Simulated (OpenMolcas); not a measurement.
# Multiconfigurational calculation for Ni²⁺

- system: Ni²⁺, among 6 point charges of −1 e at 1.88 Å, tetragonal octahedron (D4h), axial distortion 1.04, whose field is part of the energies.
- method: state-averaged SS-CASPT2, IPEA shift 0.25, imaginary shift 0.1 hartree, closed shells 3s 3p correlated, active space 8 electrons in the shell 3d, basis ANO-RCC-VTZP, DKH2 scalar Hamiltonian, spin-orbit coupling by RASSI with atomic mean-field integrals (OpenMolcas)

Results in brief:

| quantity | value |
| --- | --- |
| outcome | converged |
| energy of the lowest spin-free term | −1522.19436 hartree |
| energy of the lowest spin-orbit level | −1522.19581 hartree |
| CASPT2 correlation energy | −0.6314 hartree |
| largest spread among components of a term | 0.1 cm⁻¹ |
| lowest reference weight | 0.925 |
| hardware | 1 thread of Arm Neoverse V1, 24 GiB of memory available, shared host |
| wall time | 3.4 s |

Remarks:

To bear in mind: point charges lack covalency, field too small at true ligand charges.

The input:
```
&GATEWAY
Coord
1

Ni 0.0 0.0 0.0
Basis=ANO-RCC-VTZP
Group=XYZ
NoMove
AngMom=0.0 0.0 0.0
AMFI
XField
3 Angstrom 0
1.880000 0.000000 0.000000 -1.000000
0.000000 1.880000 0.000000 -1.000000
0.000000 0.000000 1.955200 -1.000000
&SEWARD
&RASSCF
FileOrb=start.orb
Symmetry=1
Spin=3
nActEl=8 0 0
Inactive=3 6
Ras2=5 0
CIRoot=10 10 1
SDav=10
CIMx=300
Iter=120 100
PrWF=0.3
OrbListing=Nothing
MaxOrb=0
>>> COPY $Project.JobIph JOB001
&RASSCF
FileOrb=start.orb
Symmetry=1
Spin=1
nActEl=8 0 0
Inactive=3 6
Ras2=5 0
CIRoot=15 15 1
SDav=15
CIMx=300
Iter=120 100
PrWF=0.3
OrbListing=Nothing
MaxOrb=0
>>> COPY $Project.JobIph JOB002
&RASSI
NrOfJobIphs=2 10 15
1 2 3 4 5 6 7 8 9 10
1 2 3 4 5 6 7 8 9 10 11 12 13 14 15
IphNames
JOB001
JOB002
EJob
SpinOrbit
DIPRint=1.0
SOCoupling=1000.0
Subsets=2
Property=9
'ANGMOM' 1 'ANGMOM' 2 'ANGMOM' 3 'MLTPL  1' 1 'MLTPL  1' 2 'MLTPL  1' 3
'AMFI' 1 'AMFI' 2 'AMFI' 3
SOProperty=3
'ANGMOM' 1 'ANGMOM' 2 'ANGMOM' 3
>>> COPY JOB001 $Project.JobIph
&CASPT2
Multistate=10 1 2 3 4 5 6 7 8 9 10
NoMult
Frozen=2 3
IPEA=0.25
Imaginary=0.1
MaxIter=60
WThr=0.0 0.3 0.05
PrWF=0.5
NoMix
>>> COPY JOB002 $Project.JobIph
&CASPT2
Multistate=15 1 2 3 4 5 6 7 8 9 10 11 12 13 14 15
NoMult
Frozen=2 3
IPEA=0.25
Imaginary=0.1
MaxIter=60
WThr=0.0 0.3 0.05
PrWF=0.5
NoMix
```

The file start.orb holds starting orbitals from an earlier step. A driver script formed the levels outside the program, from RASSI's spin-orbit matrix and the CASPT2 energies (for multi-state variants, the effective Hamiltonian), averaged over the components of each term or state. The log and the time are those of the CASPT2 step.

Command:
```bash
OMP_NUM_THREADS=1 MOLCAS_MEM=1689 MOLCAS_PROJECT=a pymolcas a.inp > a.log  # once for each step of the input, in one work folder
```

Output (extracts):
```
--- CASPT2 ---
Orbital specifications:
      -----------------------

      Symmetry species                           1   2
                                                ag  au
      Frozen orbitals                            2   3
      Inactive orbitals                          1   3
      Active orbitals                            5   0
      Secondary orbitals                        22  23
      Deleted orbitals                           0   0
      Number of basis functions                 30  29
Type of calculation                        SS-CASPT2
      Fock operator                              state-specific
      IPEA shift                                 0.25
      Real shift                                 0.00
      Imaginary shift                            0.10
      The input orbitals will be transformed to quasi-canonical
Reference energy:       -1521.5629625517
      E2 (Non-variational):      -0.6312764164
      Shift correction:          -0.0001202260
      E2 (Variational):          -0.6313966424
      Total energy:           -1522.1943591941
      Residual norm:              0.0000001079
      Reference weight:           0.93444
      Contributions to the CASPT2 correlation energy
      Active & Virtual Only:         -0.2706398070
      One Inactive Excited:          -0.2733929124
      Two Inactive Excited:          -0.0872436969
Reference energy:       -1521.5528448425
      E2 (Non-variational):      -0.6300245710
      Shift correction:          -0.0001200921
      E2 (Variational):          -0.6301446631
      Total energy:           -1522.1829895057
      Residual norm:              0.0000001454
      Reference weight:           0.93472
      Contributions to the CASPT2 correlation energy
      Active & Virtual Only:         -0.2698361085
      One Inactive Excited:          -0.2729720646
      Two Inactive Excited:          -0.0872163979
::    CASPT2 Root  1     Total energy:  -1522.19435919
::    CASPT2 Root  2     Total energy:  -1522.18298951
::    CASPT2 Root  3     Total energy:  -1522.18298951
::    CASPT2 Root  4     Total energy:  -1522.18125628
::    CASPT2 Root  5     Total energy:  -1522.17273020
::    CASPT2 Root  6     Total energy:  -1522.17273021
::    CASPT2 Root  7     Total energy:  -1522.17534647
::    CASPT2 Root  8     Total energy:  -1522.11198802
::    CASPT2 Root  9     Total energy:  -1522.10897609
::    CASPT2 Root 10     Total energy:  -1522.10897609
--- CASPT2 ---
Orbital specifications:
      -----------------------

      Symmetry species                           1   2
                                                ag  au
      Frozen orbitals                            2   3
      Inactive orbitals                          1   3
      Active orbitals                            5   0
      Secondary orbitals                        22  23
      Deleted orbitals                           0   0
      Number of basis functions                 30  29
Type of calculation                        SS-CASPT2
      Fock operator                              state-specific
      IPEA shift                                 0.25
      Real shift                                 0.00
      Imaginary shift                            0.10
      The input orbitals will be transformed to quasi-canonical
Reference energy:       -1521.4814235532
      E2 (Non-variational):      -0.6495834629
      Shift correction:          -0.0001284733
      E2 (Variational):          -0.6497119363
      Total energy:           -1522.1311354894
      Residual norm:              0.0000000650
      Reference weight:           0.93106
      Contributions to the CASPT2 correlation energy
      Active & Virtual Only:         -0.2805168772
      One Inactive Excited:          -0.2743430986
      Two Inactive Excited:          -0.0947234871
Reference energy:       -1521.4805667223
      E2 (Non-variational):      -0.6491734357
      Shift correction:          -0.0001273589
      E2 (Variational):          -0.6493007945
      Total energy:           -1522.1298675169
      Residual norm:              0.0000000590
      Reference weight:           0.93121
      Contributions to the CASPT2 correlation energy
      Active & Virtual Only:         -0.2803477729
      One Inactive Excited:          -0.2741741447
      Two Inactive Excited:          -0.0946515181
::    CASPT2 Root  1     Total energy:  -1522.13113549
::    CASPT2 Root  2     Total energy:  -1522.12986752
::    CASPT2 Root  3     Total energy:  -1522.12332105
::    CASPT2 Root  4     Total energy:  -1522.12332140
::    CASPT2 Root  5     Total energy:  -1522.12158311
::    CASPT2 Root  6     Total energy:  -1522.08381666
::    CASPT2 Root  7     Total energy:  -1522.08719136
::    CASPT2 Root  8     Total energy:  -1522.08075325
::    CASPT2 Root  9     Total energy:  -1522.08075326
::    CASPT2 Root 10     Total energy:  -1522.08171607
::    CASPT2 Root 11     Total energy:  -1522.07849109
::    CASPT2 Root 12     Total energy:  -1522.07744639
::    CASPT2 Root 13     Total energy:  -1522.07744638
::    CASPT2 Root 14     Total energy:  -1522.07657354
::    CASPT2 Root 15     Total energy:  -1521.94571343
```

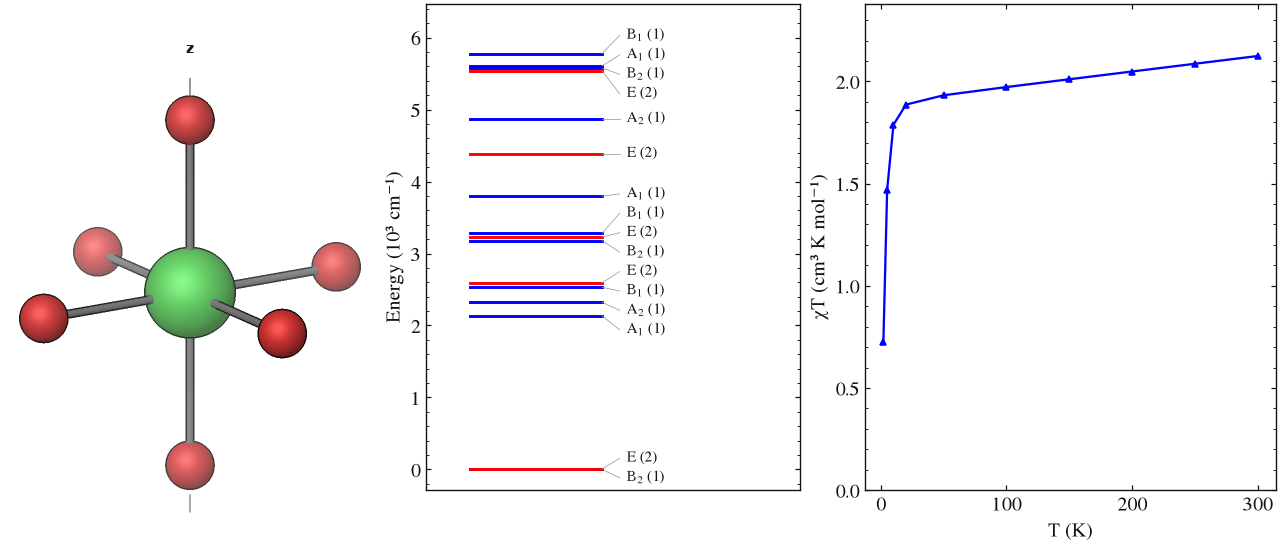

Ni²⁺ (3d⁸) among 6 point charges of −1 e at 1.88 Å, arranged as: tetragonal octahedron (D4h), axial distortion 1.04, with its levels and susceptibility. Labels give the representation in O, Td, D4 or D3 as the site allows (double group for half-integer spin) where it could be assigned and, in brackets, the degeneracy; spin-free states, where drawn, share the zero of the spin-orbit levels. Powder susceptibility by Van Vleck's formula. The ground level is B₂, non-degenerate, 100 % from states of spin multiplicity 3. The next level lies at 7.4 cm⁻¹ (E). χT is 0.724 cm³ K mol⁻¹ at 2 K and 2.12 at 300 K, an effective moment of 4.12 μB.
